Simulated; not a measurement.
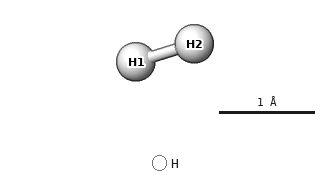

The starting structure (ball-and-stick view, seen at a tilt; atoms are numbered from 1 in the order of the input). Bond lengths as drawn: H–H 0.75 Å.

## Geometry relaxation of H2

The run: geometry relaxation of H2. Method and program: RKS PBE0-D4/def2-TZVP.

Figures and captions count atoms from 1; the log counts them from 0 in places.

## The input
```yaml
crystal:
  periodic: [false, false, false]
  atoms:
    - {symbol: H, position_ang: [-0.099488, -0.323082, -2.603536]}
    - {symbol: H, position_ang: [-0.431178, -0.147392, -3.248539]}
basis:
  gaussian: {orbitals: def2-TZVP}
hamiltonian: {xc: pbe0, dispersion: d4}
relax: {f_tol: 0.005, max_steps: 200}
```

Machine: 4 threads of Intel Xeon, 15 GiB of memory available, shared host.

Command:
```bash
dft run in.yaml --threads 4 --pin off --events-out ev --progress --plain --max-ram 9574MiB
```

## What the program printed
```
Functional definition: PBE0
  name "PBE0"
  cite "Adamo & Barone, J. Chem. Phys. 110, 6158 (1999) doi:10.1063/1.478522"
  cite "Perdew, Burke & Ernzerhof, Phys. Rev. Lett. 77, 3865 (1996) doi:10.1103/PhysRevLett.77.3865"
  parent pbe
  parameter a = 0.25
  parameter kappa = 0.804
  parameter beta = 0.06672455060314922
  exchange = (1 - a)*pbe_x(kappa = kappa, mu = beta*pi^2/3) + a*exact_x
  correlation = pbe_c(beta = beta)
88 factors; their error is unknown
mean field evaluation 1: about -31.7043 eV, gradient 5.1e0 eV
mean field evaluation 2: about -31.7889 eV, gradient 7.4e-1 eV
mean field evaluation 4: about -31.7886 eV, gradient 6.0e-2 eV
mean field evaluation 8: about -31.7887 eV, gradient 1.8e-5 eV
mean field -31.78865230 eV, -1.1682114250 hartree, gradient 1.8e-5 eV, S^2 0.000000; 0 other end points of the search recorded, 0 dependent functions left out
the calculation of the forces begins
reference -31.78866817 eV, -1.1682120080 hartree; 1, 1 occupied and 11, 11 virtual orbitals, 88 factors
relax step   1: F+E_penalty+E_count = -31.79025889 eV  Δ(F+E_penalty+E_count) = +0.000e0 eV  max|allowed force component| = 4.682e-3 eV/Å  Δτ_max = 0.0000 Å  (15 SCF iters, accepted)
Total energy: -31.79027476 eV, -1.1682710490 hartree
Atom 0 at    -0.099488    -0.323082    -2.603536 Å, force    -0.002408     0.001275    -0.004682 eV/Å
Atom 1 at    -0.431178    -0.147392    -3.248539 Å, force     0.002408    -0.001275     0.004682 eV/Å
Dipole moment:    -0.000000     0.000000    -0.000000 e Å
```

## Results in brief

| quantity | value |
| --- | --- |
| outcome | converged |
| total energy | −31.7903 eV |
| mean-field energy | −31.7887 eV |
| dispersion energy | −0.0016 eV |
| SCF solution under orbital rotations | stable |
| largest force (length of the vector) | 0.005 eV/Å |
| dipole moment | 0.00 D |
| peak memory | 0.51 GiB |

## Notes

The input already met the tolerances, so nothing moved. 

Timing: the PBE0-D4/def2-TZVP relaxation behind this (2 atoms in its input) took 0.1 s of wall time on 4 threads of Intel Xeon Platinum 8488C. The machine was shared, and the program was a development build.
